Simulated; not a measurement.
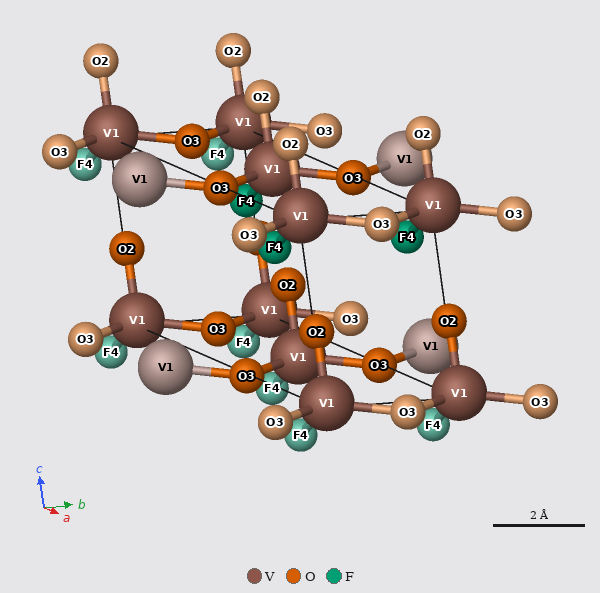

Figure 1. The input geometry (ball-and-stick view of the cell 2 times as large as that of the calculation, set on its symmetry axes, seen slightly off an axis; neighbours outside the cell are drawn fainter; atoms are numbered from 1 in the order of the input).

VO2F: single-point calculation

The run: single-point calculation of VO2F (Cm, 4 atoms in the cell). Method and program: DFT PBEsol, scalar-relativistic, plane waves, PAW, no spin polarisation.

The structure derives from a Materials Project entry. Figures and captions count atoms from 1; the log counts them from 0 in places.

**The input**
```yaml
crystal:
  lattice:
    - [0.0, 3.188488, 0.0]
    - [-1.476561, 0.0, 3.975826]
    - [5.383408, -1.594244, 0.0]
  atoms:
    - { symbol: V, position: [0.986999, 0.969339, 0.973998] }
    - { symbol: O, position: [0.988117, 0.588027, 0.976234] }
    - { symbol: O, position: [0.414284, 0.01105, 0.828568] }
    - { symbol: F, position: [0.157337, 0.213775, 0.314674] }
basis:
  ecutwfc: 500
  fft_grid_basis: typed
kpoints:
  mp_grid: { grid: [10, 8, 10] }
hamiltonian:
  xc: pbesol
  pseudopotentials: { kind: paw }
scf:
  occupations: { method: gaussian, width: 0.05 }
  n_extra_bands: 6
output:
  forces: true
  stress: false
  eigenvalues: true
  bader: false
  write_density: false
  volumetric_format: npy
  band_densities:
    - { e_range: [-1.78, -1.17] }
    - { e_range: [1.17, 1.78] }
    - { e_range: [-5.24, -3.87] }
    - { e_range: [-3.87, -2.53] }
    - { e_range: [-5.25, -1.15] }
    - { e_range: [-16.86, -16.59] }
    - { e_range: [-17.85, -17.17] }
  dos:
    e_range: [-30, 8]
    de: 0.02
    method: { smearing: { sigma: 0.03, scheme: gaussian } }
    projected: { site_lists: { F: [F], O: [O], V: [V] } }
checkpoint:
  read: start.run
  write: ck
  compress: false
  write_wavefunctions: false
  write_every: 100000
```

Run on 1 thread of Arm Neoverse N1, 98 GiB of memory available, shared host.

Command:
```bash
dft run input.yaml --threads 1 --pin off --max-ram 2560MiB --backend cpu --events-out ev --progress --plain --runs-dir out
```

**Log**
```
scf.n_extra_bands = 6 over 16 filled bands (N_el = 32.0): the run solves 22 bands
Engine: dft, aarch64-unknown-linux-gnu
Pseudopotentials: kind: paw
Pseudopotential: V, paw, valence charge 13, recommended cutoff 420 eV (normal), V.paw
Pseudopotential: O, paw, valence charge 6, recommended cutoff 420 eV (normal), O.paw
Pseudopotential: F, paw, valence charge 7, recommended cutoff 420 eV (normal), F.paw
Functional definition: PBEsol
  exchange = pbesol_x
  correlation = pbesol_c
Crystal: 4 atoms, lattice volume = 68.245 Å³
Basis set: ecut = 500 eV, 1741 PW (Γ), exchange–correlation on 48×64×90 points (8 copies of the dense FFT grid, shifted against one another)
Bands: 22, of which v1, the nominal top of the filled ones, is band 16 counted from 1 (15 counted from 0)
Symmetry: 2 space group operations
Space group: Cm (ITA 8), of the structure as read, at distance tolerance 4.1e-5 Å
k-points: 227 of 800 (time reversal used)
Non-local potential: V, projectors of the file, l = 0: 3, l = 1: 2, l = 2: 3, l = 3: 1
Non-local potential: O, projectors of the file, l = 0: 2, l = 1: 2, l = 2: 1
Non-local potential: F, projectors of the file, l = 0: 2, l = 1: 2, l = 2: 1
PAW form: soft (Blöchl's): semilocal exchange-correlation on the pseudo side does not see the compensation charge
PAW frozen core: V, regenerated for the run's functional, and the local potential with it (the file was generated under x = pbe(κ = 0.804, μ = 0.2195149727645171), c = pbe(β = 0.06672455060314922))
PAW frozen core: O, regenerated for the run's functional, and the local potential with it (the file was generated under x = pbe(κ = 0.804, μ = 0.2195149727645171), c = pbe(β = 0.06672455060314922))
PAW frozen core: F, regenerated for the run's functional, and the local potential with it (the file was generated under x = pbe(κ = 0.804, μ = 0.2195149727645171), c = pbe(β = 0.06672455060314922))
PAW one-centre angular grid: V, 590 points (default); XC on 64 Gauss nodes
PAW one-centre angular grid: O, 110 points (default); XC on 64 Gauss nodes
PAW one-centre angular grid: F, 110 points (default); XC on 64 Gauss nodes
Initial density: read from a saved state, or passed on in memory by an earlier SCF of this step, an earlier step, the calling program or the single point that the run made first
Stability of the state it starts from, as read at its close in the unpolarized treatment: not read negative (Ritz values of 1 − χ₀K, real part plus size of imaginary part, from 1.0 to 1.2, by its mixing steps under the symmetry group of the SCF that read it)
Initial wavefunctions: pseudopotential atomic-orbital guess
Functional: x = pbesol(κ = 0.804, μ = 0.12345679012345678), c = pbesol(β = 0.046)
iter 1 solved again at ethr=1.18e-7 eV; its pass at ethr=3.10e-3 eV (dr2=3.78e-5 eV) is discarded
SCF iter   1: F=—  HF=-4809.064386 eV  |F-HF|=—  |Δ(HF+E_count)|=         —  Δρ=8.12e-6  dr2=2.92e-8  ethr=1.18e-7  ⟨swp⟩=3.0  Hψ=35111  notcnv=0
preconditioner: auto → none  [insulator: Δε(μ)=2.364 eV  Ē_g=11.263 eV  σ=0.050 eV  W_gap=1.00  n_scr=12 (ndim 8)  ℏωp=22.0 eV  f_vac=0.308  D(μ)=0.00/eV (n_scr^D=0)  ε∞_Penn≈4.8]
SCF iter   2: F=—  HF=-4809.064386 eV  |F-HF|=—  |Δ(HF+E_count)|=   2.73e-8  Δρ=1.52e-5  dr2=1.72e-7  ethr=9.13e-11  ⟨swp⟩=6.2  Hψ=19623  notcnv=0
SCF iter   3: F=-4809.064386 eV  HF=-4809.064386 eV  |F-HF|=1.79e-8  |Δ(HF+E_count)|=   1.42e-8  Δρ=5.96e-6  dr2=2.64e-8  ethr=9.13e-11  ⟨swp⟩=2.0  Hψ=16655  notcnv=0
SCF 1 converged in 3 iterations: F = -4809.064386 eV  dr2 = 2.64e-8
  greatest PAW one-centre occupation: 1.000 electrons in one spin orbital (limit 2), on the V atom at site 0 (counted from 0), in its partial waves of l = 0
SCF converged after 3 iterations
Free energy (F): -4809.064386 eV
Harris-Foulkes:  -4809.064386 eV  (|F-HF|=1.79e-8)
Internal energy: -4809.064386 eV  (E = F + TS)
E sigma→0 (E₀):  -4809.064386 eV
Fermi energy:    1.660883 eV
--- Per-component energies (eV) ---
  E_band       = -489.248140
  E_kinetic    = 882.157718
  E_local      = -3845.666939  (includes V_loc(G=0)·N_el)
  E_nonlocal   = 121.164291
  E_hartree    = 1564.383684
  E_xc         = -349.786089
  E_vxc        = -447.650607  (∫ρ·V_xc dr)
  E_paw        = -1580.288253  (= ΣΔE_a)
  E_vpaw       = -328.027203  (= ΣTr[D̂ρ^β])
  E_aug_tail   = 0.003048  (compensation charges beyond the density's cutoff)
  E_ewald      = -1601.294543
  E_core_change = 0.262698  (= ΣΔE_core)
  E_smearing   = -0.000000  (= −TS)
  E_closure    = 0.000000  (closes the sum)
  Σ components = -4809.064386   (vs F -4809.064386, Δ=0.00e0)
--- Forces (eV/Å), atoms counted from 1 ---
  atom   1  V      0.70208856     0.00000000    -0.79915945
  atom   2  O     -0.58984229    -0.00000000     1.56624455
  atom   3  O      0.83340950     0.00000000    -0.17443962
  atom   4  F     -0.94565366     0.00000000    -0.59279154
  max |Σ_I F_I| component: 1.46e-4 eV/Å
--- Band table (eV; the first three rows and the last of 227) ---
  k-point 0: bands = ["-63.3266", "-37.4011", "-37.3571", "-37.2188", "-20.7299", "-16.1508", "-15.1576", "-3.2976", "-3.2530", "-2.7077", "-2.2772", "-1.7728", "-1.6162", "-1.0895", "-0.5730", "-0.4738", "3.2350", "3.7757", "5.2741", "5.8493", "5.9894", "7.2212"]
  k-point 1: bands = ["-63.3266", "-37.4011", "-37.3571", "-37.2188", "-20.7294", "-16.1512", "-15.1578", "-3.3215", "-3.2512", "-2.6903", "-2.2785", "-1.7745", "-1.6204", "-1.0831", "-0.5743", "-0.4661", "3.2355", "3.7751", "5.2701", "5.8487", "5.9902", "7.3058"]
  k-point 2: bands = ["-63.3266", "-37.4011", "-37.3571", "-37.2188", "-20.7282", "-16.1522", "-15.1583", "-3.3795", "-3.2466", "-2.6454", "-2.2868", "-1.7789", "-1.6309", "-1.0653", "-0.5774", "-0.4471", "3.2366", "3.7733", "5.2607", "5.8470", "5.9922", "7.5540"]
  k-point 226: bands = ["-63.3171", "-37.3857", "-37.3773", "-37.3518", "-20.6549", "-15.5399", "-14.9603", "-3.3531", "-3.1995", "-3.1512", "-2.9464", "-2.6477", "-2.1044", "-0.6224", "-0.4206", "0.3786", "3.0915", "3.2263", "4.4414", "4.7146", "6.8739", "11.8531"]
--- Band densities, each state counted as filled ---
  window                                       electrons  max residual (eV)  cut levels
  e_range: [-1.78, -1.17]                       1.250000             2.3e-6           0
  e_range: [1.17, 1.78]                         1.845000             1.1e-4           0
  e_range: [-5.24, -3.87]                       8.845000             5.3e-7           0
  e_range: [-3.87, -2.53]                       4.580000             9.0e-7           0
  e_range: [-5.25, -1.15]                      18.000000             2.4e-6           0
  e_range: [-16.86, -16.59]                     2.000000             2.1e-7           0
  e_range: [-17.85, -17.17]                     2.000000             1.2e-6           0
```

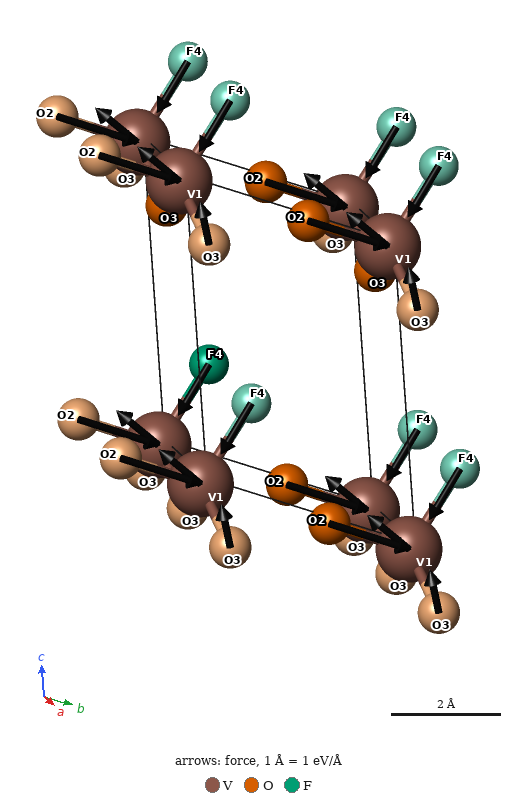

Figure 2. Forces on the atoms as black arrows (ball-and-stick view of the cell of the calculation, seen slightly off an axis; neighbours outside the cell are drawn fainter; atoms are numbered from 1 in the order of the input). The largest act on O2 (1.67 eV/Å); F4 (1.12 eV/Å); V1 (1.06 eV/Å); O3 (0.85 eV/Å). The geometry is not a stationary point of this energy.

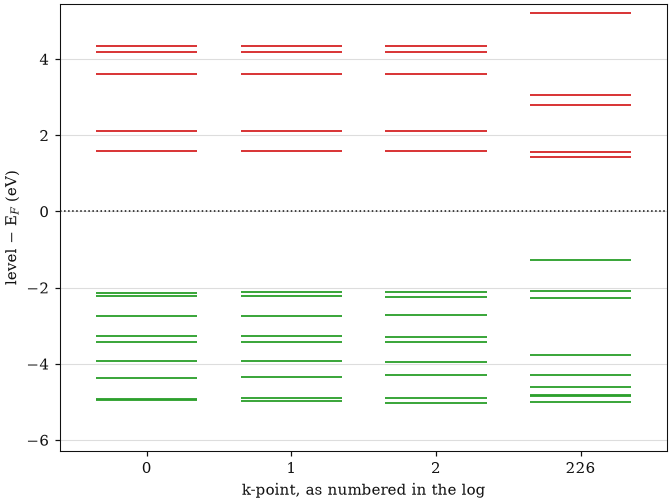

Figure 3. Kohn–Sham levels near the Fermi level (dotted) at the few k-points that the log prints; levels within 0.02 eV of each other stand side by side. Among these points the highest filled and lowest empty levels are 2.71 eV apart; the gap on the full mesh, 2.36 eV, has an edge at a point that isn't printed.

**Summary**

- outcome: converged
- space group (tolerance 0.01 Å): Cm (8)
- electrons treated: 32
- free energy: −4809.0644 eV
- Fermi energy: 1.661 eV
- gap on the k-point mesh: 2.36 eV
- largest force (length of the vector): 1.674 eV/Å
- wall time: 74 s
- peak memory: 0.65 GiB
